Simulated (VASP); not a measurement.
# BaSn5: structure and properties in VASP, part 2 of 6

Aim: relax BaSn5 with PBEsol, compute its properties on that cell and hold them against experiment. The start is a computed cell from the Materials Project.

VASP 6.6.1, plane waves and PAW; the level of theory is named at each step.

Still holding for the runs below: The k-mesh is coarse for a metal.

So far. Step 2 (Full relaxation (PBEsol)): It ends with a largest force of 0.001 eV/Å and a pressure of 0.03 GPa. The relaxed cell has a = 5.361, c = 7.060 Å (conventional setting).

**3. Second relaxation**

Level of this step: PBEsol; plane waves and PAW (Ba_sv, Sn_d) (VASP).

A relaxation keeps the plane waves of the cell it began with, so it is repeated from the new cell, on a basis made for it.

INCAR reads:

```
SYSTEM = BaSn5
PREC = Accurate
ENCUT = 400
EDIFF = 1E-06
NELM = 100
ISMEAR = 1
SIGMA = 0.2
LREAL = .FALSE.
ALGO = Normal
GGA = PS
NBANDS = 49
LORBIT = 11
LWAVE = .FALSE.
LCHARG = .FALSE.
KPAR = 4
IBRION = 2
NSW = 60
ISIF = 3
EDIFFG = -0.01
```

POSCAR reads:

```
BaSn5
1.0
    5.3605426925      0.0000000000      0.0000000000
   -2.6802713462      4.6423661498      0.0000000000
    0.0000000000      0.0000000000      7.0599837951
Ba Sn
1 5
Direct
    0.0000000000      0.0000000000      0.5000000000
    0.6666666700      0.3333333300      0.7927131613
    0.0000000000      0.0000000000      0.0000000000
    0.6666666700      0.3333333300      0.2072868387
    0.3333333300      0.6666666700      0.2072868387
    0.3333333300      0.6666666700      0.7927131613
```

KPOINTS reads:

```
Automatic mesh
0
Gamma
6 6 4
0 0 0
```

PAW data sets: Ba_sv and Sn_d (PBE family, release 64).

Launch:

```bash
mpirun -np 4 vasp_std
```

Log:

```text
[banner, memory and clock lines left out]
running    4 mpi-ranks, on    1 nodes
 distrk:  each k-point on    1 cores,    4 groups
 distr:  one band on    1 cores,    1 groups

 POSCAR found type information on POSCAR BaSn
 POSCAR found :  2 types and       6 ions
 [... a notice as in an earlier step ...]

 LDA part: xc-table for (Slater+PW92), standard interpolation
 POSCAR, INCAR and KPOINTS ok, starting setup
 FFT: planning ... GRIDC
 FFT: planning ... GRID_SOFT
 FFT: planning ... GRID
 WAVECAR not read
 entering main loop
       N       E                     dE             d eps       ncg     rms          rms(c)
DAV:   1     0.840196276960E+03    0.84020E+03   -0.33113E+04  2155   0.204E+03
DAV:   2     0.105405244841E+03   -0.73479E+03   -0.71384E+03  2066   0.580E+02
DAV:   3    -0.181300787668E+02   -0.12354E+03   -0.12003E+03  2496   0.206E+02
DAV:   4    -0.253826843137E+02   -0.72526E+01   -0.71715E+01  2586   0.534E+01
DAV:   5    -0.257059556154E+02   -0.32327E+00   -0.32268E+00  3106   0.977E+00    0.543E+00
DAV:   6    -0.255525989404E+02    0.15336E+00   -0.28150E-01  2705   0.455E+00    0.293E+00
DAV:   7    -0.255093285645E+02    0.43270E-01   -0.14519E-01  2659   0.300E+00    0.440E-01
DAV:   8    -0.255067648045E+02    0.25638E-02   -0.16200E-02  2610   0.105E+00    0.135E-01
DAV:   9    -0.255068432287E+02   -0.78424E-04   -0.14305E-03  2859   0.237E-01    0.411E-02
DAV:  10    -0.255068557401E+02   -0.12511E-04   -0.95975E-05  2723   0.582E-02    0.152E-02
DAV:  11    -0.255068577922E+02   -0.20521E-05   -0.65482E-06  2402   0.145E-02    0.306E-03
DAV:  12    -0.255068575455E+02    0.24675E-06   -0.46974E-07  1375   0.742E-03
   1 F= -.25506858E+02 E0= -.25504160E+02  d E =-.255069E+02
 curvature:   0.00 expect dE= 0.000E+00 dE for cont linesearch  0.000E+00
 trial: gam= 0.00000 g(F)=  0.110E-05 g(S)=  0.386E-05 ort = 0.000E+00 (trialstep = 0.100E+01)
 search vector abs. value=  0.496E-05
 reached required accuracy - stopping structural energy minimisation
```

It took 15 s on 4 MPI ranks of Intel Xeon 6975P-C (Granite Rapids), shared host; peak memory 1.1 GiB.

OUTCAR, selected parts (step 3):

```text
  LATTYP: Found a hexagonal cell.
 ALAT       =     5.3605426925
 C/A-ratio  =     1.3170278086

The static configuration has the point symmetry D_6h.

 Found     21 irreducible k-points:

   ENCUT  =  400.0 eV  29.40 Ry    5.42 a.u.   8.74  8.74 11.51*2*pi/ulx,y,z

   NELECT =      80.0000    total number of electrons

 E-fermi :   6.7624

 k-point     1 :       0.0000    0.0000    0.0000
  band No.  band energies     occupation
    ...
     37       4.0530      2.00000
     38       5.0791      2.00000
     39       5.0791      2.00000
     40       6.0288      2.00000
     41       6.0288      2.00000
     42       6.8926      0.11675
     43       7.2727     -0.00183
     44       7.2727     -0.00183
     45       7.4947     -0.00000
     46       9.0375     -0.00000
    ...

 k-point     2 :       0.1667    0.0000    0.0000
  band No.  band energies     occupation
    ...
     37       4.7402      2.00000
     38       5.4763      2.00000
     39       5.9051      2.00000
     40       6.0534      2.00001
     41       6.0589      2.00001
     42       6.8593      0.27699
     43       7.4838     -0.00000
     44       8.1700     -0.00000
     45       8.9623     -0.00000
     46       9.3585     -0.00000
    ...

  Total        0.0083770      0.0083770     -0.0184341      0.0000000     -0.0000000      0.0000000
  in kB        0.0763921      0.0763921     -0.1681051      0.0000000     -0.0000000      0.0000000
  external PRESSURE =      -0.0051069 kB  Pullay stress =       0.0000000 kB

  energy-cutoff  :      400.00
  volume of cell :      175.69
      direct lattice vectors                 reciprocal lattice vectors
     5.360542693  0.000000000  0.000000000     0.186548276  0.107703698  0.000000000
    -2.680271346  4.642366150  0.000000000     0.000000000  0.215407395  0.000000000
     0.000000000  0.000000000  7.059983795     0.000000000  0.000000000  0.141643385

 POSITION                                       TOTAL-FORCE (eV/Angst)
 -----------------------------------------------------------------------------------
      0.00000      0.00000      3.52999         0.000000      0.000000     -0.000000
      2.68027      1.54746      5.59654         0.000000      0.000000     -0.002382
      0.00000      0.00000      0.00000        -0.000000      0.000000     -0.000000
      2.68027      1.54746      1.46344        -0.000000      0.000000      0.002382
     -0.00000      3.09491      1.46344         0.000000      0.000000      0.002382
     -0.00000      3.09491      5.59654        -0.000000     -0.000000     -0.002382
 -----------------------------------------------------------------------------------
    total drift:                               -0.000000      0.000000      0.000000

  FREE ENERGIE OF THE ION-ELECTRON SYSTEM (eV)
  ---------------------------------------------------
  free  energy   TOTEN  =       -25.5068575455 eV

  energy  without entropy=      -25.4987653101  energy(sigma->0) =      -25.50416013

 total charge
# of ion       s       p       d       tot
------------------------------------------
    1        2.001   5.563   0.380   7.944
    2        1.231   1.043   9.974  12.247
    3        1.295   0.927   9.968  12.189
    4        1.231   1.043   9.974  12.247
    5        1.231   1.043   9.974  12.247
    6        1.231   1.043   9.974  12.247
--------------------------------------------------
tot          8.219  10.661  50.242  69.121

[... 5 parts as in an earlier step ...]

[... 6 further parts left out ...]
```

Little changed from the start: no atom moved by 0.005 Å and no cell edge by 0.1 %.

This step gave:

```yaml
energy_at_zero_smearing: -25.50 eV
fermi_energy: 6.762 eV
pressure: -5.11e-4 GPa
scf_cycles_over_all_ionic_steps: 12
```

It ends with a largest force of 0.002 eV/Å and a pressure of 0.00 GPa. The volume moved by under 0.01 %: the run met its threshold at the first step.

**4. Single point with fields (PBEsol)**

A single point on the relaxed cell gives a clean self-consistent state, with density, ELF and potential written out.

Edit INCAR of step 3 so:

```diff
@@ -13,7 +13,5 @@
 LWAVE = .FALSE.
-LCHARG = .FALSE.
-KPAR = 4
-IBRION = 2
-NSW = 60
-ISIF = 3
-EDIFFG = -0.01
+LCHARG = .TRUE.
+ISIF = 2
+LELF = .TRUE.
+LVHAR = .TRUE.
```

POSCAR is that of step 3.

KPOINTS is that of step 3.

Launch:

```bash
mpirun -np 4 vasp_std
```

Log:

```text
[banner, memory and clock lines left out]
running    4 mpi-ranks, on    1 nodes
 distrk:  each k-point on    4 cores,    1 groups
 distr:  one band on    1 cores,    4 groups

 POSCAR found type information on POSCAR BaSn
 POSCAR found :  2 types and       6 ions
 [... a notice as in an earlier step ...]

 LDA part: xc-table for (Slater+PW92), standard interpolation
|                                                                             |
|           W    W    AA    RRRRR   N    N  II  N    N   GGGG   !!!           |
|           W    W   A  A   R    R  NN   N  II  NN   N  G    G  !!!           |
|           W    W  A    A  R    R  N N  N  II  N N  N  G       !!!           |
|           W WW W  AAAAAA  RRRRR   N  N N  II  N  N N  G  GGG   !            |
|           WW  WW  A    A  R   R   N   NN  II  N   NN  G    G                |
|           W    W  A    A  R    R  N    N  II  N    N   GGGG   !!!           |
|                                                                             |
|     The number of bands has been changed from the values supplied in        |
|     The orbitals not found in the WAVECAR file will be initialized with     |
|     random numbers, which is usually adequate. For correlated               |
|     calculations, however, you should redo the groundstate calculation.     |
|     I found NBANDS = 49. Now, NBANDS = 52.                                  |
|                                                                             |

 POSCAR, INCAR and KPOINTS ok, starting setup
 FFT: planning ... GRIDC
 FFT: planning ... GRID_SOFT
 FFT: planning ... GRID
 WAVECAR not read
 entering main loop
       N       E                     dE             d eps       ncg     rms          rms(c)
DAV:   1     0.833174645883E+03    0.83317E+03   -0.32609E+04  2320   0.193E+03
DAV:   2     0.105753608274E+03   -0.72742E+03   -0.70165E+03  2184   0.545E+02
DAV:   3    -0.180277170583E+02   -0.12378E+03   -0.12004E+03  2604   0.197E+02
DAV:   4    -0.253561213779E+02   -0.73284E+01   -0.72499E+01  2732   0.514E+01
DAV:   5    -0.257065693308E+02   -0.35045E+00   -0.34978E+00  3284   0.955E+00    0.541E+00
DAV:   6    -0.255526117742E+02    0.15396E+00   -0.25356E-01  2892   0.425E+00    0.294E+00
DAV:   7    -0.255092958284E+02    0.43316E-01   -0.14055E-01  2832   0.287E+00    0.423E-01
DAV:   8    -0.255067934056E+02    0.25024E-02   -0.15635E-02  2764   0.101E+00    0.165E-01
DAV:   9    -0.255068458161E+02   -0.52410E-04   -0.15085E-03  2916   0.259E-01    0.467E-02
DAV:  10    -0.255068557453E+02   -0.99292E-05   -0.11739E-04  2920   0.753E-02    0.173E-02
DAV:  11    -0.255068575341E+02   -0.17888E-05   -0.68889E-06  2532   0.184E-02    0.351E-03
DAV:  12    -0.255068575633E+02   -0.29122E-07   -0.95033E-07  1372   0.140E-02
   1 F= -.25506858E+02 E0= -.25504160E+02  d E =-.809220E-02
```

Elapsed: 15 s, on 4 MPI ranks; peak memory 0.67 GiB; 51 s of CPU time.

Parts of OUTCAR (step 4):

```text
The static configuration has the point symmetry D_6h.

 Found     21 irreducible k-points:

   k-points           NKPTS =     21   k-points in BZ     NKDIM =     21   number of bands    NBANDS=     52

   NELECT =      80.0000    total number of electrons

 E-fermi :   6.7624

 k-point     1 :       0.0000    0.0000    0.0000
  band No.  band energies     occupation
    ...
     37       4.0530      2.00000
     38       5.0791      2.00000
     39       5.0791      2.00000
     40       6.0288      2.00000
     41       6.0288      2.00000
     42       6.8926      0.11677
     43       7.2727     -0.00183
     44       7.2727     -0.00183
     45       7.4947     -0.00000
     46       9.0375     -0.00000
    ...

 k-point     2 :       0.1667    0.0000    0.0000
  band No.  band energies     occupation
    ...
     37       4.7402      2.00000
     38       5.4763      2.00000
     39       5.9051      2.00000
     40       6.0534      2.00001
     41       6.0589      2.00001
     42       6.8593      0.27699
     43       7.4837     -0.00000
     44       8.1700     -0.00000
     45       8.9623     -0.00000
     46       9.3585     -0.00000
    ...

  Total        0.0081775      0.0081775     -0.0186445      0.0000000     -0.0000000      0.0000000
  in kB        0.0745726      0.0745726     -0.1700239      0.0000000     -0.0000000      0.0000000
  external PRESSURE =      -0.0069596 kB  Pullay stress =       0.0000000 kB

 POSITION                                       TOTAL-FORCE (eV/Angst)
 -----------------------------------------------------------------------------------
      0.00000      0.00000      3.52999        -0.000000      0.000000      0.000000
      2.68027      1.54746      5.59654         0.000000      0.000000     -0.002247
      0.00000      0.00000      0.00000        -0.000000      0.000000      0.000000
      2.68027      1.54746      1.46344         0.000000     -0.000000      0.002247
     -0.00000      3.09491      1.46344        -0.000000     -0.000000      0.002247
     -0.00000      3.09491      5.59654        -0.000000      0.000000     -0.002247
 -----------------------------------------------------------------------------------
    total drift:                               -0.000000      0.000000      0.000000

  FREE ENERGIE OF THE ION-ELECTRON SYSTEM (eV)
  ---------------------------------------------------
  free  energy   TOTEN  =       -25.5068575633 eV

  energy  without entropy=      -25.4987653636  energy(sigma->0) =      -25.50416016

[... 9 parts as in an earlier step ...]

[... 4 further parts left out ...]
```

Numbers from this step:

```
SCF cycles : 12
bands      : 52
pressure   : -6.96e-4 GPa
```

Valence electrons inside each PAW sphere by angular momentum. Sphere charges, by row:

```
atom  s (e)  p (e)  d (e)  tot (e)
 Ba1  2.001  5.563   0.38    7.944
 Sn2  1.231  1.043  9.974    12.25
 Sn3  1.295  0.927  9.968    12.19
 Sn4  1.231  1.043  9.974    12.25
 Sn5  1.231  1.043  9.974    12.25
 Sn6  1.231  1.043  9.974    12.25
```

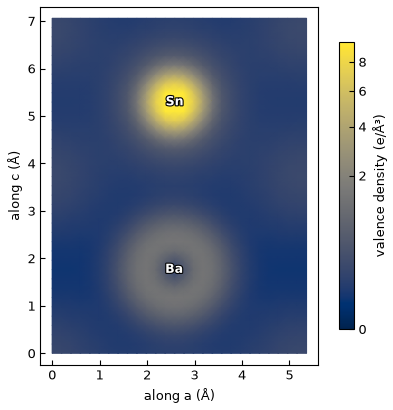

Valence density in the ac plane at fractional y = 0.000, with atoms of Ba and Sn within 0.2 Å of it. It is the smooth field of the valence electrons, not physical close to the nuclei. The map starts off the cell's origin, so that atoms lie inside it. The colour scale is stretched toward low values.

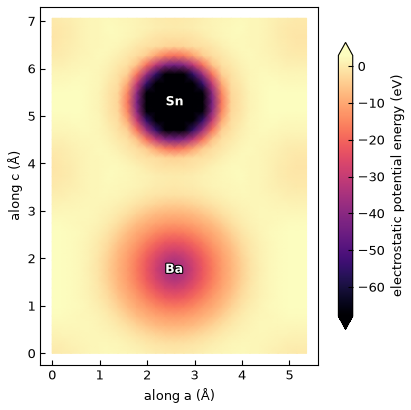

Electrostatic potential energy in the ac plane at fractional y = 0.000, with atoms of Ba and Sn within 0.2 Å of it. With pseudopotentials it is smooth inside the atoms' cores, unlike the true potential. The map starts off the cell's origin, so that atoms lie inside it.

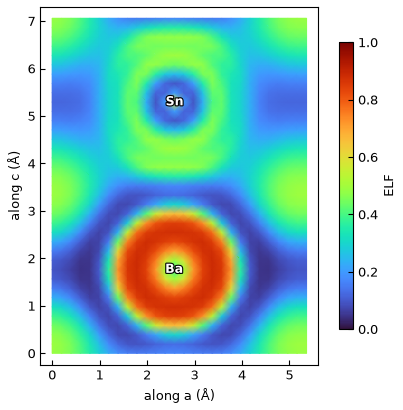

ELF in the ac plane at fractional y = 0.000, with atoms of Ba and Sn within 0.2 Å of it. It is the smooth field of the valence electrons, not physical close to the nuclei. The map starts off the cell's origin, so that atoms lie inside it.

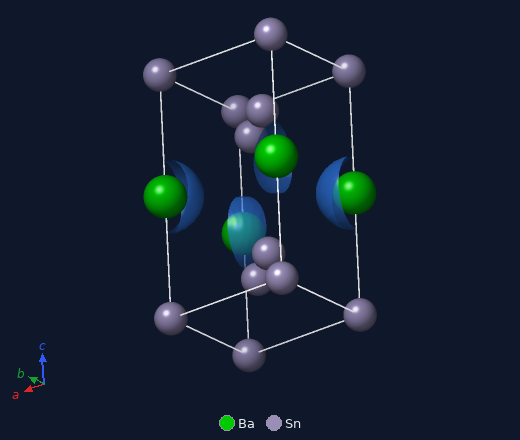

Surface of ELF = 0.81.

In this run the pressure is 0.00 GPa, small enough to go on.

(Part 2 of 6 ends here.)

[Lines on the potential files, build, host, timing and source positions are cut from VASP's logs without a mark.]

[Logs are printed without paths, hosts, clocks, repeated set-up lines and the standing remarks that a program may print on its own settings, such as how far it seeks lower states.]

[Hosts, paths, dates, database ids (printed as entryN), source tags and the programs' standing remarks are cut or masked in the printed files.]

[A measured line is paired with the nearest computed mode of its activity, which favours agreement.]

[In band tables of VASP the shares of atoms and orbitals are scaled to a sum of 1 inside the atoms' spheres.]
